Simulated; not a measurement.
# Zr2Ni: from the listed structure to its properties

Aim: for Zr2Ni, find the equilibrium cell and see whether it has a gap, which orbitals make up the states near it and how charge is shared.

Computed with an electronic-structure code (DFT r2SCAN, scalar-relativistic, plane waves, PAW, unless a step's input says otherwise).

**1. The system as given**

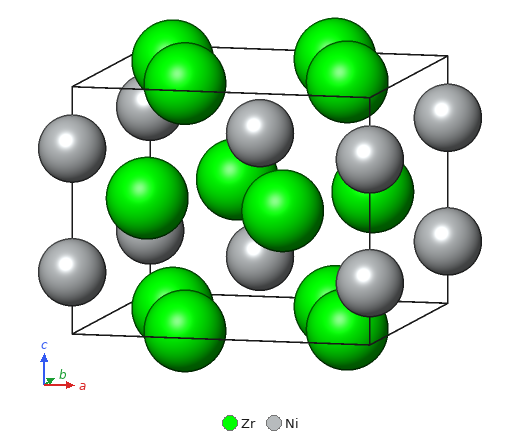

Start, viewed slightly off an axis; zirconium green, nickel light grey. Atoms on the faces are drawn again on the opposite ones. The cell drawn here is the conventional one.

As a file:

```cif
data_structure
_symmetry_space_group_name_H-M 'P 1'
_symmetry_Int_Tables_number 1
_cell_length_a 5.2892
_cell_length_b 5.2892
_cell_length_c 5.2892
_cell_angle_alpha 104.346
_cell_angle_beta 104.346
_cell_angle_gamma 120.295
_cell_volume 110.81
loop_
_atom_site_label
_atom_site_type_symbol
_atom_site_fract_x
_atom_site_fract_y
_atom_site_fract_z
_atom_site_occupancy
Zr1 Zr 0.66410 0.16410 0.82820 1
Zr2 Zr 0.16410 0.33590 0.50000 1
Zr3 Zr 0.33590 0.83590 0.17180 1
Zr4 Zr 0.83590 0.66410 0.50000 1
Ni1 Ni 0.25000 0.25000 0.00000 1
Ni2 Ni 0.75000 0.75000 0.00000 1
```

The structure comes from the Crystallography Open Database.

**2. Quick check of gap, pressure and forces**

input.yaml

```yaml
crystal:
  lattice:
    - [-3.24375, 3.24375, 2.6328]
    - [3.24375, -3.24375, 2.6328]
    - [3.24375, 3.24375, -2.6328]
  atoms:
    - { symbol: Zr, position: [0.6641, 0.1641, 0.8282] }
    - { symbol: Zr, position: [0.1641, 0.3359, 0.5] }
    - { symbol: Zr, position: [0.3359, 0.8359, 0.1718] }
    - { symbol: Zr, position: [0.8359, 0.6641, 0.5] }
    - { symbol: Ni, position: [0.25, 0.25, 0.0], spin: 2.0 }
    - { symbol: Ni, position: [0.75, 0.75, 0.0], spin: 2.0 }
basis:
  ecutwfc: 500
kpoints:
  mp_grid: { grid: [4, 4, 4] }
hamiltonian:
  xc: r2scan
scf:
  occupations: { method: gaussian, width: 0.1 }
  lower_state_search: "off"
output:
  forces: true
  stress: true
  eigenvalues: true
  populations: true
magnetization:
  spin_polarized: true
```

Command:

```bash
> dft run input.yaml --threads 1 --pin off --max-ram 2560MiB --backend cpu --events-out ev --progress --plain --runs-dir out
```

The log of the run, shortened:

```text
Warning: RAYON_NUM_THREADS=1 ignored (pool sized by the plan → 1); use --threads N
[...]
Pseudopotentials: kind: paw
Pseudopotential: Zr, paw, valence charge 12, recommended cutoff 500 eV (meta_gga), Zr.paw
Pseudopotential: Ni, paw, valence charge 18, recommended cutoff 500 eV (meta_gga), Ni.paw
Functional definition: r2SCAN
[...]
Crystal: 6 atoms, lattice volume = 110.808 Å³
Basis set: ecut = 500 eV, 2861 PW (Γ), exchange–correlation on 160×160×160 points (64 copies of the dense FFT grid, shifted against one another)
Bands: 53, of which v1, the nominal top of the filled ones, is band 42 counted from 1 (41 counted from 0)
Symmetry: 16 space group operations
Space group: I4/mcm (ITA 140), of the structure as read, at distance tolerance 4.8e-5 Å
Magnetic group: BNS 140.541 (UNI 1201), of the structure as read, at distance tolerance 4.8e-5 Å
k-points: 13 of 64
[...]
WARN: the starting moments were not kept: the SCF closed with an absolute magnetisation of 1.2e-4 μB, where they sum to 4 μB in size (2 sites). That is at most 0.1 of that sum. Measured as dr2_m measures the in/out step, that magnetisation stands 7.8e-10 eV from none, at or under the [...]
--- Forces (eV/Å), atoms counted from 1 ---
  atom   1  Zr     0.01844798     0.01844798     0.00000000
  atom   2  Zr    -0.01844798     0.01844798    -0.00000000
  atom   3  Zr    -0.01844798    -0.01844798     0.00000000
  atom   4  Zr     0.01844798    -0.01844798     0.00000000
  atom   5  Ni    -0.00000000     0.00000000     0.00000000
  atom   6  Ni    -0.00000000    -0.00000000     0.00000000
[...]
--- Stress (GPa, compression-positive) ---
       -1.046130      -0.000000       0.000000
       -0.000000      -1.046130      -0.000000
        0.000000       0.000000      -0.973313
  P = ⅓ Tr σ = -1.0219 GPa (-10.219 kbar)
--- Band table (eV; the first three rows and the last of 26) ---
[...]
--- Löwdin populations: 6 sites ---
  site symbol       q [e]    m [muB]
     0     Zr     11.9609    -0.0000
     1     Zr     11.9609    -0.0000
     2     Zr     11.9609    -0.0000
     3     Zr     11.9609    -0.0000
     4     Ni     17.7279     0.0000
     5     Ni     17.7279     0.0000
  spilling = 0.008341 (of n_electrons = 84.000000)
```

Wall time 86 s (1 thread of Arm Neoverse V1, shared host); peak memory 0.77 GiB.

By site:

```
atom  Löwdin electrons
 Zr1             11.96
 Zr2             11.96
 Zr3             11.96
 Zr4             11.96
 Ni5             17.73
 Ni6             17.73
```

The Löwdin counts miss 0.70 of the 84 electrons, which the atomic orbitals do not span, so they are no charges.

The probe gives pressure -1.0 GPa, largest force 0.03 eV/Å, gap on this mesh none (metal). By this gap the next run takes a mesh of 10×10×10.

[end of part 1 of 3]
